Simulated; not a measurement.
# Ti₄O: single-point calculation (part 1 of 2)

System: Ti₄O (slab, 5 atoms in the cell).
Method: DFT PBE, scalar-relativistic, plane waves, PAW, PAW set soft_1, spin-polarised.

The structure derives from an entry of the Crystallography Open Database. Figures and captions count atoms from 1; the log counts them from 0 in places.

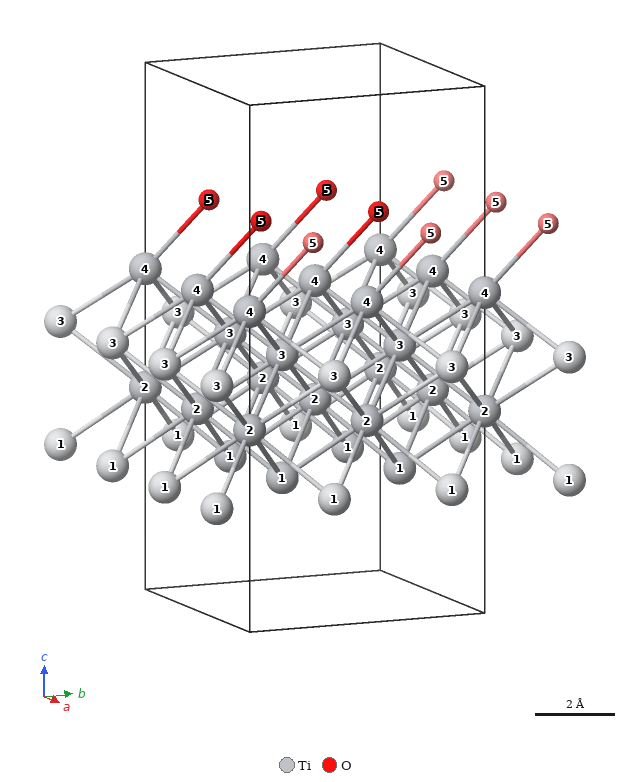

Fig. 1: The structure as given in the input (ball-and-stick view of the 2 × 2 repeat of the cell, with the vacuum cut short, seen slightly off an axis; neighbours outside the cell are drawn fainter; atoms are numbered from 1 in the order of the input). An atom can appear more than once, as a periodic image.

### The input
```yaml
crystal:
  lattice:
    - [3.2553359278, 0.0, 0.0]
    - [0.0, 3.2553359278, 0.0]
    - [0.0, 0.0, 21.6793674396]
  atoms:
    - { symbol: Ti, position: [0.5, 0.5, 0.1845072284] }
    - { symbol: Ti, position: [0.0, 0.0, 0.2595863546] }
    - { symbol: Ti, position: [0.5, 0.5, 0.3306110933] }
    - { symbol: Ti, position: [0.0, 0.0, 0.4003515077] }
    - { symbol: O, position: [0.375, 0.375, 0.4875311731], spin: 2.0 }
basis:
  ecutwfc: 420
kpoints:
  mp_grid: { grid: [8, 8, 1] }
hamiltonian:
  xc: pbe
  pseudopotentials: { kind: paw, paw: { folder: soft_1 } }
scf:
  occupations: { method: gaussian, width: 0.1 }
output:
  forces: true
  eigenvalues: true
  populations: true
  write_density: true
  write_potential: true
  elf: true
  volumetric_format: npy
magnetization:
  spin_polarized: true
efield:
  axis: 3
  dipole_correction: true
  ramp_width: 0.04
```

Machine: 1 thread of Arm Neoverse V2, 24 GiB of memory available, shared host.

Launch command:
```bash
dft run input.yaml --threads 1 --pin off --max-ram 3072MiB --backend cpu --events-out ev --progress --plain --runs-dir out
```

### Log
```
Engine: dft, aarch64-unknown-linux-gnu
Pseudopotentials: kind: paw
Pseudopotential: Ti, paw, valence charge 12, recommended cutoff 420 eV (normal), [file]
Pseudopotential: O, paw, valence charge 6, recommended cutoff 420 eV (normal), [file]
Functional definition: PBE
  parameter kappa = 0.804
  parameter beta = 0.06672455060314922
  exchange = pbe_x(kappa = kappa, mu = beta*pi^2/3)
  correlation = pbe_c(beta = beta)
Crystal: 5 atoms, lattice volume = 229.741 Å³
Basis set: ecut = 420 eV, 4553 PW (Γ), exchange–correlation on 48×48×300 points (8 copies of the dense FFT grid, shifted against one another)
Bands: 34, of which v1, the nominal top of the filled ones, is band 27 counted from 1 (26 counted from 0)
Symmetry: 2 space group operations
k-points: 21 of 64 (time reversal used)
Non-local potential: Ti, projectors of the file, l = 0: 3, l = 1: 2, l = 2: 3, l = 3: 1
Non-local potential: O, projectors of the file, l = 0: 2, l = 1: 2, l = 2: 1
PAW form: soft (Blöchl's): semilocal exchange-correlation on the pseudo side does not see the compensation charge
PAW one-centre angular grid: Ti, 590 points (default); XC on 64 Gauss nodes
PAW one-centre angular grid: O, 110 points (default); XC on 64 Gauss nodes
Initial density: superposition of atomic densities (neutral atoms: chi_scale 0, normalization atom)
Starting moments: Σ|m| = 2 μB on 1 of 5 sites
Initial wavefunctions: pseudopotential atomic-orbital guess
Functional: x = pbe(κ = 0.804, μ = 0.2195149727645171), c = pbe(β = 0.06672455060314922)
SCF iter   1: F=—  HF=-10565.765225 eV  |F-HF|=—  |Δ(HF+E_count)|=         —  Δρ=3.62e-2 (↑3.51e-2 ↓3.62e-2)  dr2=6.35e1  dr2_m=3.04e-1  M=1.055 μB ∫|m|=1.504 μB  β_m=0.63  ethr=3.10e-3  p=-0.000 e·Å  D=-2.48e-7 V/Å  ΔV_dip=0.00 eV  dr2_dipole=3.29e0  V_vac-E_F(+/−)=8.27/8.27 eV  ⟨swp⟩=8.4  Hψ=6695  notcnv=0
Mixer restart at iter 1: flushing history
efield: sawtooth ramp at fractional position 0.8160 (placed from the atoms, in the widest stretch of the axis that holds none; the zero of the levels goes with the place), width 0.0400; the density the first Hamiltonian is built on has a dipole p = -0.000 e·Å; the dipole correction subtracts the counter field D = -2.48e-7 V/Å, which shifts the + side's vacuum level by +0.00 eV against the − side's; the planar-averaged density in the ramp window peaks in size at 1.6e-6 e/Å³
preconditioner: auto → LDOS  [metal: Δε(μ)=0.013 eV  Ē_g=3.713 eV  σ=0.100 eV  W_gap=0.07  n_scr=42 (ndim 8)  ℏωp=11.2 eV  f_vac=0.550  D(μ)=7.55/eV (n_scr^D=60)]
spin=Collinear: LDOS preconditioning applied to the charge; magnetization (m = ρ↑ − ρ↓) channel mixes plain (no charge-response kernel on spin).
SCF iter   2: F=—  HF=-10562.641210 eV  |F-HF|=—  |Δ(HF+E_count)|=    3.12e0  Δρ=2.46e-2 (↑2.32e-2 ↓2.46e-2)  dr2=2.78e1  dr2_m=1.71e-1  M=0.812 μB ∫|m|=1.372 μB  β_m=0.53  ethr=3.10e-3  p=-0.131 e·Å  D=-1.03e-1 V/Å  ΔV_dip=2.23 eV  dr2_dipole=2.81e0  V_vac-E_F(+/−)=8.19/5.96 eV  ⟨swp⟩=3.9  Hψ=2937  notcnv=0  defer=41
density mixer auto → msr1: a metal under ldos (density of states about μ 2.84 of a free-electron gas's, 42 screened modes)
SCF iter   3: F=—  HF=-10561.290832 eV  |F-HF|=—  |Δ(HF+E_count)|=    1.35e0  Δρ=1.20e-2 (↑1.13e-2 ↓1.20e-2)  dr2=9.16e0  dr2_m=1.13e-2  M=0.532 μB ∫|m|=1.355 μB  β_m=0.53  ethr=3.10e-3  p=-0.394 e·Å  D=-3.11e-1 V/Å  ΔV_dip=6.73 eV  dr2_dipole=2.97e0  V_vac-E_F(+/−)=8.39/1.65 eV  ⟨swp⟩=8.0  Hψ=4915  notcnv=0  defer=49
SCF iter   4: F=—  HF=-10561.044390 eV  |F-HF|=—  |Δ(HF+E_count)|=   2.46e-1  Δρ=3.91e-3 (↑3.91e-3 ↓3.43e-3)  dr2=1.12e-1  dr2_m=4.68e-3  M=0.532 μB ∫|m|=1.386 μB  β_m=0.61  ethr=3.10e-3  p=-0.306 e·Å  D=-2.41e-1 V/Å  ΔV_dip=5.22 eV  dr2_dipole=9.64e-3  V_vac-E_F(+/−)=8.31/3.08 eV  ⟨swp⟩=5.0  Hψ=2552  notcnv=0  defer=46
SCF iter   5: F=—  HF=-10561.065494 eV  |F-HF|=—  |Δ(HF+E_count)|=   2.11e-2  Δρ=2.02e-3 (↑2.02e-3 ↓1.87e-3)  dr2=9.33e-2  dr2_m=2.47e-3  M=0.456 μB ∫|m|=1.474 μB  β_m=0.61  ethr=2.07e-4  p=-0.315 e·Å  D=-2.48e-1 V/Å  ΔV_dip=5.38 eV  dr2_dipole=4.03e-2  V_vac-E_F(+/−)=8.35/2.96 eV  ⟨swp⟩=2.4  Hψ=2312  notcnv=0  defer=43
SCF iter   6: F=—  HF=-10561.072275 eV  |F-HF|=—  |Δ(HF+E_count)|=   6.78e-3  Δρ=1.60e-3 (↑1.34e-3 ↓1.60e-3)  dr2=1.02e-1  dr2_m=1.67e-3  M=0.356 μB ∫|m|=1.576 μB  β_m=0.81  ethr=1.73e-4  p=-0.315 e·Å  D=-2.48e-1 V/Å  ΔV_dip=5.38 eV  dr2_dipole=3.77e-2  V_vac-E_F(+/−)=8.32/2.94 eV  ⟨swp⟩=1.3  Hψ=1456  notcnv=0  defer=41
SCF iter   7: F=—  HF=-10561.071490 eV  |F-HF|=—  |Δ(HF+E_count)|=   7.84e-4  Δρ=6.98e-4 (↑5.88e-4 ↓6.98e-4)  dr2=1.91e-3  dr2_m=6.80e-4  M=0.239 μB ∫|m|=1.703 μB  β_m=0.90  ethr=1.73e-4  p=-0.302 e·Å  D=-2.38e-1 V/Å  ΔV_dip=5.16 eV  dr2_dipole=1.32e-5  V_vac-E_F(+/−)=8.29/3.13 eV  ⟨swp⟩=1.6  Hψ=1511  notcnv=0  defer=43
SCF iter   8: F=—  HF=-10561.072355 eV  |F-HF|=—  |Δ(HF+E_count)|=   8.65e-4  Δρ=5.60e-4 (↑5.10e-4 ↓5.60e-4)  dr2=4.07e-3  dr2_m=4.20e-4  M=0.155 μB ∫|m|=1.780 μB  β_m=0.90  ethr=3.53e-6  p=-0.295 e·Å  D=-2.32e-1 V/Å  ΔV_dip=5.04 eV  dr2_dipole=1.45e-3  V_vac-E_F(+/−)=8.26/3.23 eV  ⟨swp⟩=3.1  Hψ=2742  notcnv=0  defer=41
SCF iter   9: F=—  HF=-10561.073847 eV  |F-HF|=—  |Δ(HF+E_count)|=         —  Δρ=6.32e-4 (↑5.85e-4 ↓6.32e-4)  dr2=1.09e-3  dr2_m=7.00e-4  M=-0.025 μB ∫|m|=1.966 μB  β_m=0.90  ethr=3.53e-6  p=-0.290 e·Å  D=-2.28e-1 V/Å  ΔV_dip=4.95 eV  dr2_dipole=5.14e-4  V_vac-E_F(+/−)=8.26/3.31 eV  ⟨swp⟩=2.2  Hψ=2225  notcnv=0  defer=41
SCF iter  10: F=—  HF=-10561.074111 eV  |F-HF|=—  |Δ(HF+E_count)|=   2.64e-4  Δρ=4.97e-4 (↑2.51e-4 ↓4.97e-4)  dr2=3.13e-3  dr2_m=1.65e-4  M=-0.134 μB ∫|m|=2.083 μB  β_m=0.95  ethr=2.03e-6  p=-0.287 e·Å  D=-2.26e-1 V/Å  ΔV_dip=4.91 eV  dr2_dipole=9.78e-4  V_vac-E_F(+/−)=8.26/3.36 eV  ⟨swp⟩=3.2  Hψ=2964  notcnv=0  defer=40
SCF iter  11: F=—  HF=-10561.074101 eV  |F-HF|=—  |Δ(HF+E_count)|=   9.27e-6  Δρ=3.75e-4 (↑3.40e-4 ↓3.75e-4)  dr2=2.88e-3  dr2_m=3.55e-5  M=-0.178 μB ∫|m|=2.130 μB  β_m=0.78  ethr=2.03e-6  p=-0.289 e·Å  D=-2.27e-1 V/Å  ΔV_dip=4.93 eV  dr2_dipole=5.53e-4  V_vac-E_F(+/−)=8.26/3.34 eV  ⟨swp⟩=2.1  Hψ=2486  notcnv=0  defer=40
SCF iter  12: F=—  HF=-10561.074255 eV  |F-HF|=—  |Δ(HF+E_count)|=   1.54e-4  Δρ=1.74e-4 (↑1.15e-4 ↓1.74e-4)  dr2=5.45e-4  dr2_m=2.45e-5  M=-0.184 μB ∫|m|=2.137 μB  β_m=0.89  ethr=2.03e-6  p=-0.291 e·Å  D=-2.29e-1 V/Å  ΔV_dip=4.97 eV  dr2_dipole=8.12e-5  V_vac-E_F(+/−)=8.27/3.30 eV  ⟨swp⟩=2.2  Hψ=1995  notcnv=0  defer=40
SCF iter  13: F=—  HF=-10561.074326 eV  |F-HF|=—  |Δ(HF+E_count)|=   7.08e-5  Δρ=7.18e-5 (↑6.20e-5 ↓7.18e-5)  dr2=1.99e-5  dr2_m=6.09e-6  M=-0.220 μB ∫|m|=2.171 μB  β_m=0.92  ethr=1.01e-6  p=-0.293 e·Å  D=-2.31e-1 V/Å  ΔV_dip=5.00 eV  dr2_dipole=1.73e-6  V_vac-E_F(+/−)=8.27/3.27 eV  ⟨swp⟩=2.1  Hψ=1857  notcnv=0  defer=40
SCF iter  14: F=—  HF=-10561.074326 eV  |F-HF|=—  |Δ(HF+E_count)|=   1.16e-7  Δρ=3.49e-5 (↑3.49e-5 ↓2.07e-5)  dr2=8.16e-6  dr2_m=6.27e-7  M=-0.214 μB ∫|m|=2.165 μB  β_m=0.90  ethr=3.69e-8  p=-0.293 e·Å  D=-2.31e-1 V/Å  ΔV_dip=5.00 eV  dr2_dipole=8.26e-7  V_vac-E_F(+/−)=8.27/3.27 eV  ⟨swp⟩=3.0  Hψ=2820  notcnv=0  defer=40
SCF iter  15: F=—  HF=-10561.074329 eV  |F-HF|=—  |Δ(HF+E_count)|=   2.81e-6  Δρ=2.50e-5 (↑1.34e-5 ↓2.50e-5)  dr2=2.14e-6  dr2_m=5.08e-7  M=-0.215 μB ∫|m|=2.166 μB  β_m=0.87  ethr=1.51e-8  p=-0.293 e·Å  D=-2.31e-1 V/Å  ΔV_dip=5.00 eV  dr2_dipole=1.49e-7  V_vac-E_F(+/−)=8.27/3.26 eV  ⟨swp⟩=2.6  Hψ=2624  notcnv=0  defer=40
SCF iter  16: F=—  HF=-10561.074330 eV  |F-HF|=—  |Δ(HF+E_count)|=   5.65e-7  Δρ=1.18e-5 (↑1.16e-5 ↓1.18e-5)  dr2=3.20e-7  dr2_m=2.60e-7  M=-0.215 μB ∫|m|=2.166 μB  β_m=0.94  ethr=3.95e-9  p=-0.293 e·Å  D=-2.31e-1 V/Å  ΔV_dip=5.00 eV  dr2_dipole=1.16e-7  V_vac-E_F(+/−)=8.27/3.26 eV  ⟨swp⟩=3.3  Hψ=2943  notcnv=0  defer=40
SCF iter  17: F=—  HF=-10561.074330 eV  |F-HF|=—  |Δ(HF+E_count)|=   4.22e-7  Δρ=7.70e-6 (↑6.20e-6 ↓7.70e-6)  dr2=1.50e-7  dr2_m=7.57e-8  M=-0.215 μB ∫|m|=2.166 μB  β_m=0.97  ethr=5.92e-10  p=-0.293 e·Å  D=-2.31e-1 V/Å  ΔV_dip=5.00 eV  dr2_dipole=9.31e-9  V_vac-E_F(+/−)=8.27/3.26 eV  ⟨swp⟩=3.0  Hψ=2800  notcnv=0  defer=40
SCF iter  18: F=—  HF=-10561.074330 eV  |F-HF|=—  |Δ(HF+E_count)|=   1.03e-7  Δρ=3.45e-6 (↑3.45e-6 ↓3.19e-6)  dr2=4.18e-8  dr2_m=1.22e-8  M=-0.215 μB ∫|m|=2.167 μB  β_m=0.97  ethr=2.78e-10  p=-0.293 e·Å  D=-2.31e-1 V/Å  ΔV_dip=5.00 eV  dr2_dipole=5.31e-12  V_vac-E_F(+/−)=8.27/3.27 eV  ⟨swp⟩=3.3  Hψ=2985  notcnv=0  defer=40
iter 19 met the thresholds in force, and the SCF goes on: an eigenvalue changes by 0.61 meV, over its tolerance of 0.50 meV (output.eigenvalues, Limitations)
SCF iter  19: F=-10561.074330 eV  HF=-10561.074330 eV  |F-HF|=7.85e-9  |Δ(HF+E_count)|=   4.23e-8  Δρ=2.24e-6 (↑1.41e-6 ↓2.24e-6)  dr2=2.18e-8  dr2_m=3.39e-9  M=-0.216 μB ∫|m|=2.167 μB  β_m=0.96  ethr=7.74e-11  p=-0.293 e·Å  D=-2.31e-1 V/Å  ΔV_dip=5.00 eV  dr2_dipole=1.45e-9  V_vac-E_F(+/−)=8.27/3.27 eV  ⟨swp⟩=24.0  Hψ=13755  notcnv=0
iter 20 met the thresholds in force, and the SCF goes on: an eigenvalue changes by 0.90 meV, over its tolerance of 0.50 meV (output.eigenvalues, Limitations)
SCF iter  20: F=-10561.074330 eV  HF=-10561.074330 eV  |F-HF|=1.34e-8  |Δ(HF+E_count)|=   6.03e-9  Δρ=9.46e-7 (↑7.67e-7 ↓9.46e-7)  dr2=1.70e-8  dr2_m=5.71e-10  M=-0.216 μB ∫|m|=2.167 μB  β_m=1.00  ethr=4.03e-11  p=-0.293 e·Å  D=-2.31e-1 V/Å  ΔV_dip=5.00 eV  dr2_dipole=3.91e-9  V_vac-E_F(+/−)=8.27/3.27 eV  ⟨swp⟩=7.4  Hψ=9063  notcnv=0
Mixer restart at iter 20: flushing history
SCF iter  21: F=-10561.074328 eV  HF=-10561.074330 eV  |F-HF|=2.44e-6  |Δ(HF+E_count)|=   1.10e-8  Δρ=6.50e-6 (↑2.34e-6 ↓6.50e-6)  dr2=1.69e-6  dr2_m=1.96e-8  M=-0.216 μB ∫|m|=2.167 μB  β_m=1.00  ethr=3.14e-11  p=-0.293 e·Å  D=-2.31e-1 V/Å  ΔV_dip=5.00 eV  dr2_dipole=9.06e-7  V_vac-E_F(+/−)=8.27/3.27 eV  ⟨swp⟩=3.1  Hψ=2829  notcnv=0  κ⁻¹=1.0e0(r=1)
SCF iter  22: F=-10561.074330 eV  HF=-10561.074330 eV  |F-HF|=6.23e-9  |Δ(HF+E_count)|=   6.39e-9  Δρ=7.37e-7 (↑7.37e-7 ↓6.81e-7)  dr2=6.91e-9  dr2_m=3.33e-10  M=-0.216 μB ∫|m|=2.167 μB  β_m=1.00  ethr=3.14e-11  p=-0.293 e·Å  D=-2.31e-1 V/Å  ΔV_dip=5.00 eV  dr2_dipole=1.52e-9  V_vac-E_F(+/−)=8.27/3.27 eV  ⟨swp⟩=2.9  Hψ=2464  notcnv=0  κ⁻¹=8.9e-4(r=2)
SCF iter  23: F=-10561.074330 eV  HF=-10561.074330 eV  |F-HF|=8.81e-8  |Δ(HF+E_count)|=   3.76e-9  Δρ=1.55e-6 (↑5.32e-7 ↓1.55e-6)  dr2=6.92e-8  dr2_m=7.72e-10  M=-0.216 μB ∫|m|=2.167 μB  ethr=1.28e-11  p=-0.293 e·Å  D=-2.31e-1 V/Å  ΔV_dip=5.00 eV  dr2_dipole=2.05e-8  V_vac-E_F(+/−)=8.27/3.27 eV  ⟨swp⟩=7.4  Hψ=9121  notcnv=0
SCF 1 converged in 23 iterations: F = -10561.074330 eV  dr2 = 6.92e-8
  greatest PAW one-centre occupation: 0.999 electrons in one spin orbital (limit 2), on the Ti atom at site 3 (counted from 0), in its partial waves of l = 0
```

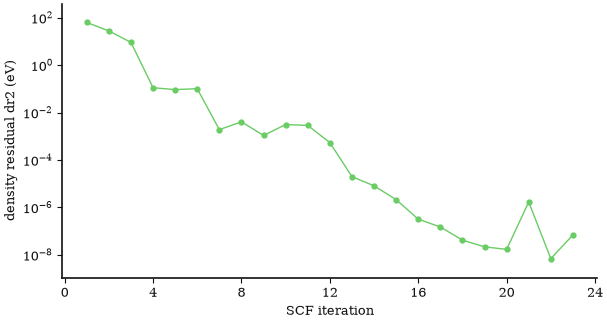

Fig. 2: Convergence of the self-consistent field: density residual dr2 against the SCF iteration. The residual falls unevenly and jumps up by a factor of two or more 4 times on the way down.

The PBE single point behind this (5 atoms in its input) took 99 s of wall time on one thread of Arm Neoverse V2. The machine was shared, and the program was a development build.
